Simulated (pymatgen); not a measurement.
# FeHO₂: X-ray and neutron lines compared

FeHO₂, orthorhombic, space group Pna2₁ (No. 33), a = 9.978 Å, b = 4.915 Å and c = 3.149 Å (computed by DFT). The two patterns below are simulations from the same structure, for Cu Kα radiation (1.5418 Å) and neutrons of 1.225 Å (without magnetic scattering). The axis Q = 4π sin θ/λ doesn’t depend on the wavelength, so lines of the same planes stand at the same place.

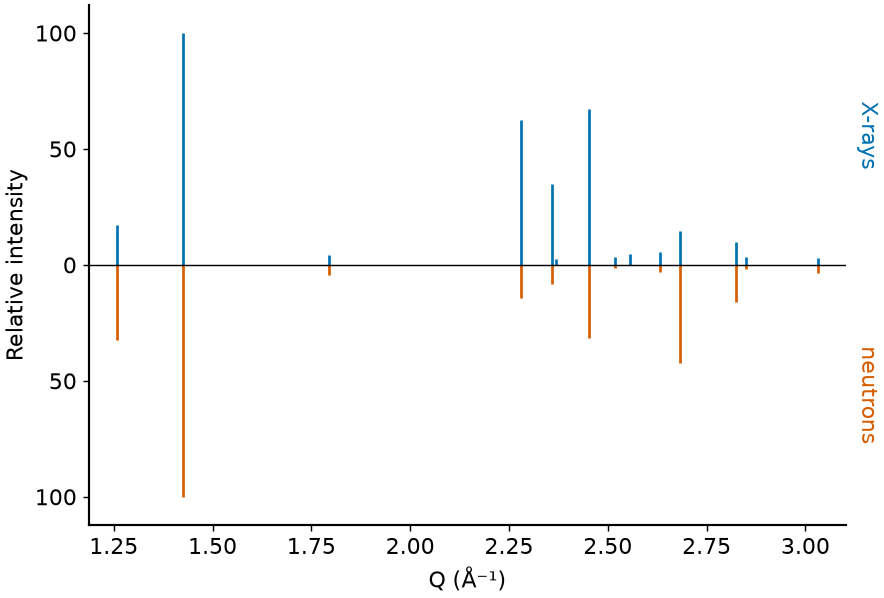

(110), at d = 4.409 Å, is the strongest line with both in the range shown. (211) goes from 15 % with X-rays to 42 % with neutrons. (310) goes from 63 % with X-rays to 14 % with neutrons. X-rays scatter from electrons, so Fe with 26 of them outweighs H with 1, and the atoms' scattering falls off towards high Q. Neutrons scatter from nuclei, without such a fall-off, and with scattering lengths that have nothing to do with the number of electrons: 9.4 fm for Fe, 5.8 fm for O and −3.7 fm for H. The negative sign of H means a phase opposite to that of the other nuclei. The X-ray pattern was computed with B factors of 0.7 to 1.3 Å², the neutron pattern with B factors of 1.2 to 2.1 Å². Both patterns are scaled to their strongest line in the range shown; lines under about 0.5 % are missing. Whether FeHO₂ takes this structure at room conditions isn't tested here.

What the underlying runs cost (pymatgen, FeHO2), all on 1 thread of Arm Neoverse N1, shared host:

| run | wall time |
| --- | --- |
| X-ray powder pattern | 6 s |
| neutron powder pattern | 6.6 s |
